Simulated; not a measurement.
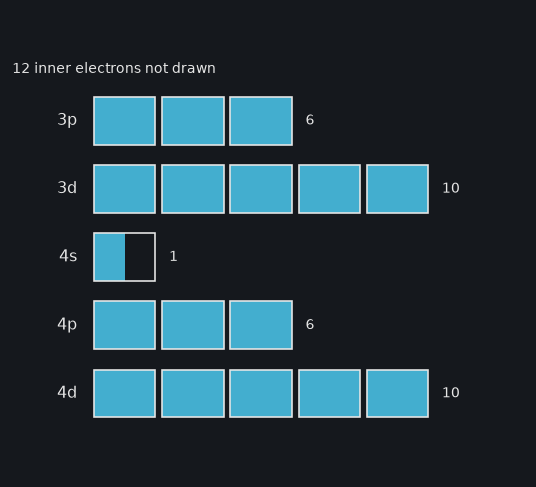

*The outer shells as the input fills them: a box for each of the 2l + 1 orbitals, shaded by the share of the shell that is filled, with the electron count at the right.*

**Atomic calculation for Sn⁵⁺**

- system: the Sn⁵⁺ ion in the configuration [Ar] 3d10 4s1 4p6 4d10 (high spin).
- method: scalar-relativistic Kohn-Sham, BLYP, spin-polarised, spherical densities, finite nucleus (the in-house radial solver)

## Input
```
Z 50
configuration [Ar] 3d10 4s1 4p6 4d10
relativity scalar-relativistic
functional b88,lyp
spin polarised
nucleus finite rms 4.6519 fm
c 137.035999084
```

Energies in input and log are in hartree, lengths in bohr (the nuclear radius in fm).

## Log
```
1s      1   1.0000       -1068.93397822
2s      1   1.0000        -163.49378575
2p      1   3.0000        -147.04912981
3s      1   1.0000         -33.54727463
3p      1   3.0000         -28.17246666
3d      1   5.0000         -19.89138555
4s      1   1.0000          -7.31240672
4p      1   3.0000          -5.66368185
4d      1   5.0000          -3.24380700
1s      2   1.0000       -1068.92049853
2s      2   1.0000        -163.48361469
2p      2   3.0000        -147.03892713
3s      2   1.0000         -33.53364824
3p      2   3.0000         -28.15833837
3d      2   5.0000         -19.87719312
4s      2   0.0000          -7.26154463
4p      2   3.0000          -5.61727499
4d      2   5.0000          -3.20809714
Etot -6167.381254316118
Ekin 6439.096987396054
Encl -14804.378479300623
Eh 2361.172992100621
Exc -163.27275451216883
err 9.81308274471835e-09
it 18
```

## Orbitals

```
orbital  occupation  energy (eV)  ⟨r⟩ (bohr)  outer maximum (bohr)
  1s up           1     −29087.2     0.02905                0.0188
1s down           1     −29086.8     0.02905                0.0188
  2s up           1      −4448.9      0.1255                 0.106
2s down           1      −4448.6      0.1255                 0.106
  2p up           3      −4001.4      0.1096                0.0849
2p down           3      −4001.1      0.1096                0.0849
  3s up           1     −912.868      0.3393                 0.308
3s down           1     −912.497      0.3393                 0.308
  3p up           3     −766.612      0.3376                 0.301
3p down           3     −766.227      0.3376                 0.301
  3d up           5     −541.272      0.3145                 0.251
3d down           5     −540.886      0.3144                 0.251
  4s up           1     −198.981      0.8099                 0.742
4s down           0     −197.597      0.8113                 0.743
  4p up           3     −154.117      0.8702                 0.783
4p down           3     −152.854      0.8726                 0.784
  4d up           5      −88.268       1.026                 0.867
4d down           5      −87.297       1.033                 0.870
```

## Slater integrals of the outer shells (hartree)

| integral | value |
| --- | --- |
| F0(4d,4d) | 0.8791 |
| F2(4d,4d) | 0.4460 |
| F4(4d,4d) | 0.2956 |
| F0(4d,4p) | 0.9467 |
| F2(4d,4p) | 0.4803 |
| G1(4d,4p) | 0.6103 |
| G3(4d,4p) | 0.3775 |
| F0(4d,4s) | 0.9738 |

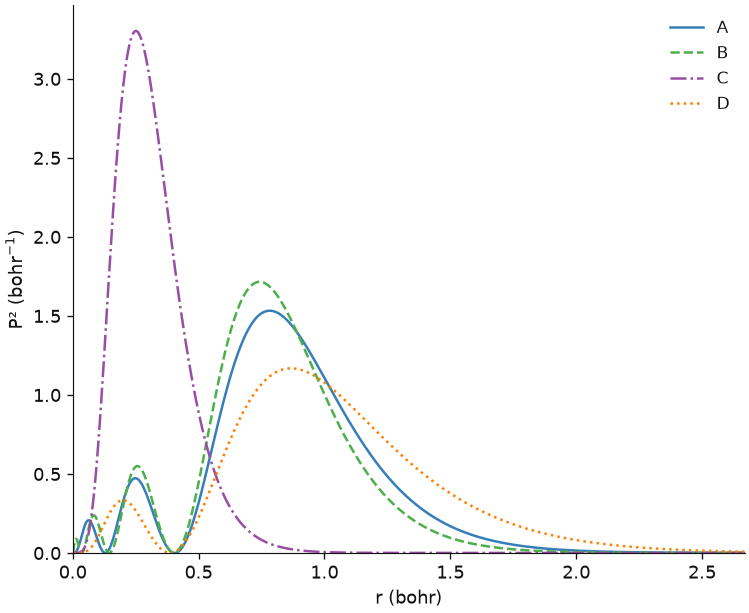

*The radial probability densities P² of 3d up, 4d up, 4s up and 4p up.*

A is 4p up; B is 4s up; C is 3d up; D is 4d up. 3d up: outer maximum at 0.251 bohr, ⟨r⟩ = 0.314 bohr, 0 nodes, eigenvalue −541.3 eV; 4s up: outer maximum at 0.742 bohr, ⟨r⟩ = 0.810 bohr, 3 nodes, eigenvalue −199.0 eV; 4p up: outer maximum at 0.783 bohr, ⟨r⟩ = 0.870 bohr, 2 nodes, eigenvalue −154.1 eV; 4d up: outer maximum at 0.867 bohr, ⟨r⟩ = 1.03 bohr, 1 node, eigenvalue −88.3 eV.

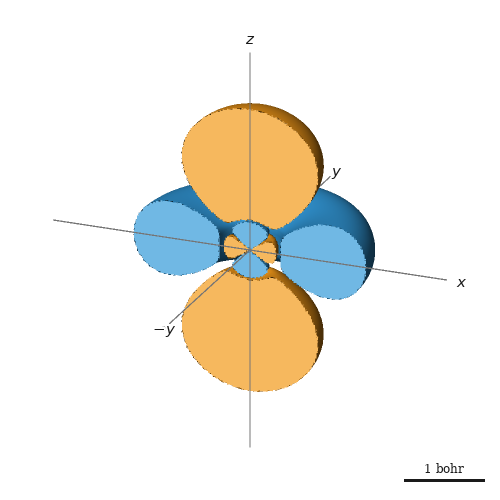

*The 4d(z²) orbital of up spin. The surface of constant |ψ| that holds about 90 % of the electron is drawn, orange where ψ is positive and blue where it is negative, with the half in front of the xz plane cut away and the cut face painted. The radial function comes from the spherical calculation and is multiplied by a real spherical harmonic; the overall sign is chosen so that the largest lobe of P(r) is positive; at the scalar-relativistic level it is the large component.*

It has two nodal cones about z and 1 radial node, at r = 0.387 bohr. The outermost maximum of P² lies at 0.867 bohr, ⟨r⟩ = 1.03 bohr, 90 % of the charge lies within 1.56 bohr, and the eigenvalue is −88.3 eV, with 5 electrons in the shell for this spin.

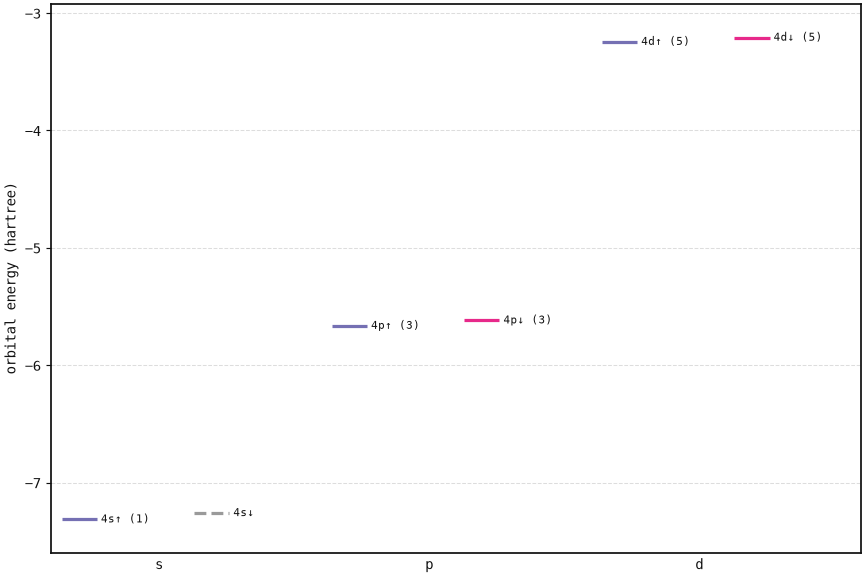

*The outer levels are drawn by angular momentum (occupations in brackets, up spins at the left of each column and down spins at the right, empty levels dashed).*

The highest occupied level is 4d down at −3.21 hartree. The highest 4 occupied levels, from the top down, are 4d down (−3.21 hartree), 4d up (−3.24 hartree), 4p down (−5.62 hartree), 4p up (−5.66 hartree). The lowest empty level drawn is 4s down at −7.26 hartree, below the highest occupied one, so this filling isn't the aufbau one. The largest exchange splitting (down less up) among the shells drawn in both spins is that of 4s, 0.0509 hartree. The order isn't aufbau: the empty 4s down level lies under the highest occupied one.

## Key numbers

```tsv
quantity	value
outcome	converged
total energy	−6167.3813 hartree
kinetic energy	6439.0970 hartree
electron–nucleus energy	−14804.3785 hartree
Hartree energy	2361.1730 hartree
exchange–correlation energy	−163.272755 hartree
radius at density 0.001 e/bohr³	2.65 bohr
SCF iterations	18
hardware	1 CPU thread, shared host
```

Run time: the run behind this needed 0.18 s on one thread (processor not recorded).
